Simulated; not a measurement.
# AlP (singlet): trial inputs and their diagnosis at distance Al1–P2 = 2.566 Å

2 inputs are run for AlP (singlet) as typed; the log has to tell whether the result can be used and what must change.

The runs use an electronic-structure code, Gaussian basis; the settings change from run to run.

22 further runs of the same task are left out: 16 that didn't finish, 6 set aside as unsound or not needed.

### 1 The system

The geometry derives from a PBE0/def2-TZVP stationary point (not a proven minimum). One bond is set to the value named and the two fragments are kept rigid.

2 atoms, charge 0, spin multiplicity 1.

Atoms are counted from 1 here; the program's logs count them from 0.

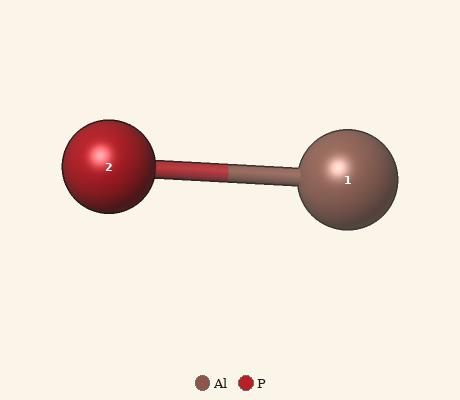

The structure; aluminium brown, phosphorus red; atoms are numbered from 1 in the order of the file.

Geometry (Å):

```
Al    0.0000    0.0000    0.0000
P     0.0000    0.0000    2.5660
```

### 2 Try 1

Contents of in.yaml:

```yaml
crystal:
  periodic: [false, false, false]
  atoms:
    - {symbol: Al, position_ang: [0.000000, 0.000000, 0.000000]}
    - {symbol: P, position_ang: [0.000000, 0.000000, 2.566000]}
basis:
  gaussian: {orbitals: 6-31G}
correlation: {active_space: {ras: {orbitals: [4, 0, 12], electrons: 9, max_holes: 2, max_particles: 2}, fixed_orbitals: true}}
output: {forces: true}
```

On the command line:

```console
$ dft run in.yaml --threads 1 --pin off --events-out ev --progress --plain --max-ram 2393MiB
```

Output:

```text
Functional definition: HF
  name "HF"
  cite "Fock, Z. Phys. 61, 126 (1930) doi:10.1007/BF01340294"
  parent pbe
  exchange = exact_x
  correlation = 0
278 factors; integrals over basis functions are off by at most 1.1e-4 eV
mean field evaluation 1: about -15846.8387 eV, gradient 1.9e1 eV
mean field evaluation 2: about -15846.8403 eV, gradient 1.9e1 eV
mean field evaluation 4: about -15849.4796 eV, gradient 1.7e0 eV
mean field evaluation 8: about -15849.5432 eV, gradient 9.4e-2 eV
mean field evaluation 16: about -15850.4148 eV, gradient 4.5e0 eV
mean field evaluation 32: about -15849.5435 eV, gradient 1.7e-3 eV
mean field evaluation 64: about -15836.9104 eV, gradient 2.0e-6 eV
mean field evaluation 96: about -15850.1606 eV, gradient 6.5e0 eV
mean field evaluation 128: about -15849.5435 eV, gradient 1.6e-2 eV
mean field -15850.62063115 eV, -582.4995642583 hartree, gradient 3.2e-6 eV, S^2 0.000000; 9 other end points of the search recorded, 0 dependent functions left out
reference -15850.62063115 eV, -582.4995642583 hartree; 14, 14 occupied and 12, 12 virtual orbitals, 278 factors
Error: 9 electrons in 16 orbitals form no window around the highest filled level of the reference
```

Run time: 0.3 s. Hardware: 1 thread of Arm Neoverse V2, shared host.

What is wrong: The run stopped with an error. The electron count of the restricted space is wrong. Fix: count the correlated electrons again.

### 3 Try 2

Contents of in.yaml:

```yaml
crystal:
  periodic: [false, false, false]
  atoms:
    - {symbol: Al, position_ang: [0.000000, 0.000000, 0.000000]}
    - {symbol: P, position_ang: [0.000000, 0.000000, 2.566000]}
basis:
  gaussian: {orbitals: cc-pCVTZ}
correlation: {method: fic_mrcisd_q, electrons: valence, active_space: {window: {electrons: 2, orbitals: 2}}}
magnetization: {spin_polarized: true, initial_magnetization: 0}
```

Launched as before.

Output:

```text
Error: invalid value for `correlation.active_space`: it starts from restricted Hartree–Fock orbitals; set hamiltonian.xc: hf without magnetization.spin_polarized
```

Wall time 0.03 s (1 thread of Arm Neoverse V2, shared host).

What is wrong: The run was refused. An active space is asked on unrestricted orbitals. Fix: drop spin_polarized: true.

### 4 Summary

| try | level | ended | cause | time |
| --- | --- | --- | --- | --- |
| 1 | CISD/6-31G | stopped by an error | the electron count of the restricted space is wrong | 0.3 s |
| 2 | MRCISD+Q(2,2)/cc-pCVTZ | refused | an active space is asked on unrestricted orbitals | 0.03 s |

1 stopped by an error, 1 refused.
